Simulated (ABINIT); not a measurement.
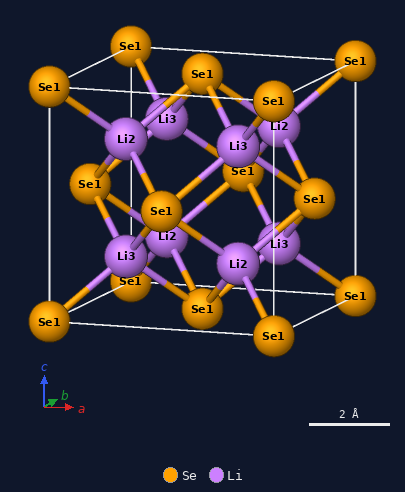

*The structure as given in the input (ball-and-stick view of the cell 4 times as large as that of the calculation, set on its symmetry axes, seen slightly off an axis; atoms are numbered from 1 in the order of the input).*

Near neighbours in the crystal (not all of them lie inside the picture): Se has 8 Li at 2.60 Å; Li has 4 Se at 2.60 Å.

## Li₂Se: effective mass calculation (part 1 of 3)

- system: Li₂Se (Fm-3m, 3 atoms in the cell)
- method: Kohn-Sham DFT of a periodic cell, LDA, PseudoDojo NC SR LDA v0.4.1 standard, no spin polarisation (ABINIT 10.8.3)

The structure derives from an entry of the Crystallography Open Database.

### Input file
```
# Datasets
ndtset 3

# Pseudopotentials
pp_dirpath "./"
pseudos "Se.upf, Li.upf"

# Structure
acell 4.246176221 4.246176221 4.246176221 Angstrom
rprim
     0.0000000000     0.7071067812     0.7071067812
     0.7071067812     0.0000000000     0.7071067812
     0.7071067812     0.7071067812     0.0000000000
ntypat 2
znucl 34 3
natom 3
typat 1 2 2
xred
            0.0            0.0            0.0
            3/4            3/4            3/4
            1/4            1/4            1/4

# Plane-wave basis
ecut 40.0

# Exchange and correlation
ixc 7

# Bands and occupations
occopt 1

# SCF cycle
nstep 80
diemac 6.0

# Output
iomode 3
prteig 0
prtebands 0

# Dataset 1: ground state
kptopt1 1
ngkpt1 6 6 6
nshiftk1 1
shiftk1 0.0 0.0 0.0
nband1 11
tolvrs1 1.0e-14
prtden1 1
prtwf1 0

# Datasets 2 and 3: the band edges
kptopt2 0
nkpt2 2
kpt2
  0.0 0.0 0.0
  1/2 1/2 0.0
istwfk2 2*1
nband2 16
getden2 1
kptopt3 0
nkpt3 2
kpt3
  0.0 0.0 0.0
  1/2 1/2 0.0
istwfk3 2*1
nband3 16
getden3 1

# Dataset 2: bands at fixed density
iscf2 -2
nbdbuf2 2
tolwfr2 1.0e-20
nstep2 200

# Dataset 3: effective masses
iscf3 -3
getwfk3 2
rfelfd3 2
rfdir3 1 1 1
nqpt3 1
qpt3 0.0 0.0 0.0
tolwfr3 1.0e-20
nbdbuf3 2
nstep3 200
efmas3 1
efmas_bands3 9 11 12 12
efmas_calc_dirs3 1
efmas_n_dirs3 5
efmas_dirs3
  1 0 0
  0 1 0
  0 0 1
  1 1 0
  1 1 1
efmas_ntheta3 60
prtwf3 0
prtden3 0
prtpot3 0
```

Launch command:
```bash
abinit run.abi > log 2>&1
```

### Output
```
.Version 10.8.3 of ABINIT
 DATASET    1 : space group Fm -3 m (#225); Bravais cF (face-center cubic)
================================================================================
 Values of the parameters that define the memory need for DATASET  1.
     intxc =       0    ionmov =       0      iscf =       7    lmnmax =       6
     lnmax =       6     mgfft =      48  mpssoang =       3    mqgrid =    3001
     natom =       3  nloc_mem =       1    nspden =       1   nspinor =       1
    nsppol =       1      nsym =      48    n1xccc =    2501    ntypat =       2
    occopt =       1   xclevel =       1
       mpw =        4429          nfft =      110592          nkpt =          16
================================================================================
================================================================================

 DATASET    2 : space group Fm -3 m (#225); Bravais cF (face-center cubic)
================================================================================
 Values of the parameters that define the memory need for DATASET  2.
     intxc =       0    ionmov =       0      iscf =      -2    lmnmax =       6
     lnmax =       6     mgfft =      48  mpssoang =       3    mqgrid =    3001
     natom =       3  nloc_mem =       1    nspden =       1   nspinor =       1
    nsppol =       1      nsym =      48    n1xccc =    2501    ntypat =       2
    occopt =       1   xclevel =       1
       mpw =        4477          nfft =      110592          nkpt =           2
================================================================================
================================================================================

 DATASET    3 : space group Fm -3 m (#225); Bravais cF (face-center cubic)
================================================================================
 Values of the parameters that define the memory need for DATASET  3 (RF).
     intxc =       0      iscf =      -3    lmnmax =      18     lnmax =       6
     mgfft =      48  mpssoang =       3    mqgrid =    3001     natom =       3
  nloc_mem =       1    nspden =       1   nspinor =       1    nsppol =       1
      nsym =      48    n1xccc =    2501    ntypat =       2    occopt =       1
   xclevel =       1
      nfft =      110592          nkpt =           2
================================================================================
================================================================================

--------------------------------------------------------------------------------
------------- Echo of variables that govern the present computation ------------
--------------------------------------------------------------------------------
 -outvars: echo values of preprocessed input variables --------
            acell      8.0241101400E+00  8.0241101400E+00  8.0241101400E+00 Bohr
              amu      7.89600000E+01  6.94100000E+00
           diemac      6.00000000E+00
             ecut      4.00000000E+01 Hartree
           getden1          0
           getden2          1
           getden3          1
           getwfk1          0
           getwfk2          0
           getwfk3          2
             iscf1          7
             iscf2         -2
             iscf3         -3
              ixc           7
           jdtset        1    2    3
           kptopt1          1
           kptopt2          0
           kptopt3          0
         kptrlatt        6    0    0      0    6    0      0    0    6
          kptrlen1     4.81446608E+01
          kptrlen2     3.00000000E+01
          kptrlen3     3.00000000E+01
            natom           3
            nband1         11
            nband2         16
            nband3         16
           nbdbuf1          0
           nbdbuf2          2
           nbdbuf3          2
           ndtset           3
            ngfft          48      48      48
             nkpt1         16
             nkpt2          2
             nkpt3          2
             nqpt1          0
             nqpt2          0
             nqpt3          1
            nstep1         80
            nstep2        200
            nstep3        200
             nsym          48
           ntypat           2
        optdriver1          0
        optdriver2          0
        optdriver3          1
           prtden1          1
           prtden2          1
           prtden3          0
        prtebands           0
           prteig           0
            prtwf1          0
            prtwf2          1
            prtwf3          0
           rfelfd1          0
           rfelfd2          0
           rfelfd3          2
            rprim      0.0000000000E+00  7.0710678120E-01  7.0710678120E-01
                       7.0710678120E-01  0.0000000000E+00  7.0710678120E-01
                       7.0710678120E-01  7.0710678120E-01  0.0000000000E+00
           shiftk1     0.00000000E+00  0.00000000E+00  0.00000000E+00
           shiftk2     5.00000000E-01  5.00000000E-01  5.00000000E-01
           shiftk3     5.00000000E-01  5.00000000E-01  5.00000000E-01
          spgroup         225
           tolvrs1     1.00000000E-14
           tolvrs2     0.00000000E+00
           tolvrs3     0.00000000E+00
           tolwfr1     0.00000000E+00
           tolwfr2     1.00000000E-20
           tolwfr3     1.00000000E-20
            typat      1  2  2
           useylm1          0
           useylm2          0
           useylm3          1
           xangst      0.0000000000E+00  0.0000000000E+00  0.0000000000E+00
                       4.5037500001E+00  4.5037500001E+00  4.5037500001E+00
                       1.5012500000E+00  1.5012500000E+00  1.5012500000E+00
            xcart      0.0000000000E+00  0.0000000000E+00  0.0000000000E+00
                       8.5108540397E+00  8.5108540397E+00  8.5108540397E+00
                       2.8369513466E+00  2.8369513466E+00  2.8369513466E+00
             xred      0.0000000000E+00  0.0000000000E+00  0.0000000000E+00
                       7.5000000000E-01  7.5000000000E-01  7.5000000000E-01
                       2.5000000000E-01  2.5000000000E-01  2.5000000000E-01
            znucl       34.00000    3.00000

================================================================================

 chkinp: Checking input parameters for consistency, jdtset=   1.

 chkinp: Checking input parameters for consistency, jdtset=   2.

 chkinp: Checking input parameters for consistency, jdtset=   3.

================================================================================
== DATASET  1 ==================================================================

--- !DatasetInfo
iteration_state: {dtset: 1, }
dimensions: {natom: 3, nkpt: 16, mband: 11, nsppol: 1, nspinor: 1, nspden: 1, mpw: 4429, }
cutoff_energies: {ecut:  40.0, pawecutdg:  -1.0, }
electrons: {nelect:   2.20000000E+01, charge:   0.00000000E+00, occopt:   1.00000000E+00, tsmear:   1.00000000E-02, }
meta: {optdriver: 0, ionmov: 0, optcell: 0, iscf: 7, paral_kgb: 0, }
...

 Exchange-correlation functional for the present dataset will be:
  LDA: Perdew-Wang 92 LSD fit to Ceperley-Alder data - ixc=7
  J.P.Perdew and Y.Wang, PRB 45, 13244 (1992)

 Real(R)+Recip(G) space primitive vectors, cartesian coordinates (Bohr,Bohr^-1):
 R(1)=  0.0000000  5.6739027  5.6739027  G(1)= -0.0881228  0.0881228  0.0881228
 R(2)=  5.6739027  0.0000000  5.6739027  G(2)=  0.0881228 -0.0881228  0.0881228
 R(3)=  5.6739027  5.6739027  0.0000000  G(3)=  0.0881228  0.0881228 -0.0881228
 Unit cell volume ucvol=  3.6532185E+02 bohr^3
 Angles (23,13,12)=  6.00000000E+01  6.00000000E+01  6.00000000E+01 degrees

 getcut: wavevector=  0.0000  0.0000  0.0000  ngfft=  48  48  48
         ecut(hartree)=     40.000   => boxcut(ratio)=   2.10111

--- Pseudopotential description ------------------------------------------------
- pspini: atom type   1  psp file is ./Se.upf
  34.00000  16.00000  180309                  znucl, zion, pspdat
12 -1012 2 -1 1198                            pspcod,pspxc,lmax,lloc,mmax
     nproj     2     2     2

- pspini: atom type   2  psp file is ./Li.upf
   3.00000   3.00000  180309                  znucl, zion, pspdat
12 -1012 1 -1 1944                            pspcod,pspxc,lmax,lloc,mmax
     nproj     2     2     0

   7.39318354E+02                                ecore*ucvol(ha*bohr**3)
--------------------------------------------------------------------------------

================================================================================

--- !BeginCycle
iteration_state: {dtset: 1, }
solver: {iscf: 7, nstep: 80, nline: 4, wfoptalg: 0, }
tolerances: {tolvrs: 1.00E-14, }
...

     iter   Etot(hartree)      deltaE(h)  residm     vres2
 ETOT  1  -130.71718179065    -1.307E+02 2.434E+00 2.874E+03
 ETOT  2  -134.79937911121    -4.082E+00 9.918E-02 6.911E+03
 ETOT  3  -135.40520641463    -6.058E-01 8.030E-04 1.405E+03
 ETOT  4  -135.49694438503    -9.174E-02 4.769E-05 5.514E+02
 ETOT  5  -135.55147021168    -5.453E-02 9.236E-05 4.462E+01
 ETOT  6  -135.55630689264    -4.837E-03 1.965E-05 1.483E-01
 ETOT  7  -135.55627848215     2.841E-05 3.893E-07 4.188E-01
 ETOT  8  -135.55632239108    -4.391E-05 1.893E-07 3.496E-03
 ETOT  9  -135.55632274495    -3.539E-07 1.795E-09 1.808E-04
 ETOT 10  -135.55632276446    -1.951E-08 6.420E-11 1.343E-07
 ETOT 11  -135.55632276450    -4.124E-11 3.003E-13 2.815E-10
 ETOT 12  -135.55632276449     1.444E-11 1.049E-15 1.905E-11
 ETOT 13  -135.55632276450    -5.429E-12 1.082E-17 3.830E-13
 ETOT 14  -135.55632276451    -1.270E-11 3.094E-19 1.311E-14
 ETOT 15  -135.55632276449     1.779E-11 6.000E-21 6.614E-17

 At SCF step   15       vres2   =  6.61E-17 < tolvrs=  1.00E-14 =>converged.

 Cartesian components of stress tensor (hartree/bohr^3)
  sigma(1 1)=  9.16642608E-05  sigma(3 2)=  0.00000000E+00
  sigma(2 2)=  9.16642608E-05  sigma(3 1)=  0.00000000E+00
  sigma(3 3)=  9.16642608E-05  sigma(2 1)=  0.00000000E+00

--- !ResultsGS
iteration_state: {dtset: 1, }
comment   : Summary of ground state results
lattice_vectors:
- [  0.0000000,   5.6739027,   5.6739027, ]
- [  5.6739027,   0.0000000,   5.6739027, ]
- [  5.6739027,   5.6739027,   0.0000000, ]
lattice_lengths: [   8.02411,    8.02411,    8.02411, ]
lattice_angles: [ 60.000,  60.000,  60.000, ] # degrees, (23, 13, 12)
lattice_volume:   3.6532185E+02
convergence: {deltae:  1.779E-11, res2:  6.614E-17, residm:  6.000E-21, diffor: null, }
etotal    :  -1.35556323E+02
entropy   :   0.00000000E+00
fermie    :   3.18995793E-02
cartesian_stress_tensor: # hartree/bohr^3
- [  9.16642608E-05,   0.00000000E+00,   0.00000000E+00, ]
- [  0.00000000E+00,   9.16642608E-05,   0.00000000E+00, ]
- [  0.00000000E+00,   0.00000000E+00,   9.16642608E-05, ]
pressure_GPa:  -2.6969E+00
xred      :
- [  0.0000E+00,   0.0000E+00,   0.0000E+00, Se]
- [  7.5000E-01,   7.5000E-01,   7.5000E-01, Li]
- [  2.5000E-01,   2.5000E-01,   2.5000E-01, Li]
cartesian_forces: # hartree/bohr
- [ -0.00000000E+00,  -0.00000000E+00,  -0.00000000E+00, ]
- [ -0.00000000E+00,  -0.00000000E+00,  -0.00000000E+00, ]
- [ -0.00000000E+00,  -0.00000000E+00,  -0.00000000E+00, ]
force_length_stats: {min:   0.00000000E+00, max:   0.00000000E+00, mean:   0.00000000E+00, }
...

 Integrated electronic density in atomic spheres:
 ------------------------------------------------
 Atom  Sphere_radius  Integrated_density
    1        2.00000         13.30242043
    2        2.00000          2.23847915
    3        2.00000          2.23847915
================================================================================

 ----iterations are completed or convergence reached----

 Mean square residual over all n,k,spin=   10.002E-22; max=  59.999E-22
 reduced coordinates (array xred) for    3 atoms
       0.000000000000      0.000000000000      0.000000000000
       0.750000000000      0.750000000000      0.750000000000
       0.250000000000      0.250000000000      0.250000000000
 rms dE/dt=  0.0000E+00; max dE/dt=  0.0000E+00; dE/dt below (all hartree)
    1       0.000000000000      0.000000000000      0.000000000000
    2       0.000000000000      0.000000000000      0.000000000000
    3       0.000000000000      0.000000000000      0.000000000000

 cartesian coordinates (angstrom) at end:
    1      0.00000000000000     0.00000000000000     0.00000000000000
    2      4.50375000005893     4.50375000005893     4.50375000005893
    3      1.50125000001964     1.50125000001964     1.50125000001964

 cartesian forces (hartree/bohr) at end:
    1     -0.00000000000000    -0.00000000000000    -0.00000000000000
    2     -0.00000000000000    -0.00000000000000    -0.00000000000000
    3     -0.00000000000000    -0.00000000000000    -0.00000000000000
 frms,max,avg= 0.0000000E+00 0.0000000E+00   0.000E+00  0.000E+00  0.000E+00 h/b

 cartesian forces (eV/Angstrom) at end:
    1     -0.00000000000000    -0.00000000000000    -0.00000000000000
    2     -0.00000000000000    -0.00000000000000    -0.00000000000000
    3     -0.00000000000000    -0.00000000000000    -0.00000000000000
 frms,max,avg= 0.0000000E+00 0.0000000E+00   0.000E+00  0.000E+00  0.000E+00 e/A
 length scales=  8.024110140032  8.024110140032  8.024110140032 bohr
              =  4.246176221000  4.246176221000  4.246176221000 angstroms
 Fermi (or HOMO) energy (hartree) =   0.03190   Average Vxc (hartree)=  -0.32629
 Eigenvalues (hartree) for nkpt=  16  k points:
 kpt#   1, nband= 11, wtk=  0.00463, kpt=  0.0000  0.0000  0.0000 (reduced coord)
  -1.65184   -1.65184   -1.65184   -1.65162   -1.65162   -1.57422   -1.57323   -0.38902
   0.03190    0.03190    0.03190
 prteigrs : prtvol=0 or 1, do not print more k-points.

--- !EnergyTerms
iteration_state     : {dtset: 1, }
comment             : Components of total free energy in Hartree
kinetic             :  8.85596472907359E+01
hartree             :  4.49797890247878E+01
xc                  : -2.70917630582866E+01
Ewald energy        : -6.30006885831654E+01
psp_core            :  2.02374524901634E+00
local_psp           : -1.21192390186762E+02
non_local_psp       : -5.98346625008167E+01
total_energy        : -1.35556322764490E+02
total_energy_eV     : -3.68867545682941E+03
band_energy         : -2.36874454170489E+01
...

 Cartesian components of stress tensor (hartree/bohr^3)
  sigma(1 1)=  9.16642608E-05  sigma(3 2)=  0.00000000E+00
  sigma(2 2)=  9.16642608E-05  sigma(3 1)=  0.00000000E+00
  sigma(3 3)=  9.16642608E-05  sigma(2 1)=  0.00000000E+00

-Cartesian components of stress tensor (GPa)         [Pressure= -2.6969E+00 GPa]
- sigma(1 1)=  2.69685566E+00  sigma(3 2)=  0.00000000E+00
- sigma(2 2)=  2.69685566E+00  sigma(3 1)=  0.00000000E+00
- sigma(3 3)=  2.69685566E+00  sigma(2 1)=  0.00000000E+00

================================================================================
== DATASET  2 ==================================================================

--- !DatasetInfo
iteration_state: {dtset: 2, }
dimensions: {natom: 3, nkpt: 2, mband: 16, nsppol: 1, nspinor: 1, nspden: 1, mpw: 4477, }
cutoff_energies: {ecut:  40.0, pawecutdg:  -1.0, }
electrons: {nelect:   2.20000000E+01, charge:   0.00000000E+00, occopt:   1.00000000E+00, tsmear:   1.00000000E-02, }
meta: {optdriver: 0, ionmov: 0, optcell: 0, iscf: -2, paral_kgb: 0, }
...

 mkfilename : getden/=0, take file _DEN from output of DATASET   1.

 Exchange-correlation functional for the present dataset will be:
  LDA: Perdew-Wang 92 LSD fit to Ceperley-Alder data - ixc=7
  J.P.Perdew and Y.Wang, PRB 45, 13244 (1992)

 Real(R)+Recip(G) space primitive vectors, cartesian coordinates (Bohr,Bohr^-1):
 R(1)=  0.0000000  5.6739027  5.6739027  G(1)= -0.0881228  0.0881228  0.0881228
 R(2)=  5.6739027  0.0000000  5.6739027  G(2)=  0.0881228 -0.0881228  0.0881228
 R(3)=  5.6739027  5.6739027  0.0000000  G(3)=  0.0881228  0.0881228 -0.0881228
 Unit cell volume ucvol=  3.6532185E+02 bohr^3
 Angles (23,13,12)=  6.00000000E+01  6.00000000E+01  6.00000000E+01 degrees

 getcut: wavevector=  0.0000  0.0000  0.0000  ngfft=  48  48  48
         ecut(hartree)=     40.000   => boxcut(ratio)=   2.10111
--------------------------------------------------------------------------------
```

Time and hardware: the ABINIT run behind this (3 atoms in its input) took 48 s of wall time on one thread of Arm Neoverse V2. The host was shared with other jobs, which can slow a run.
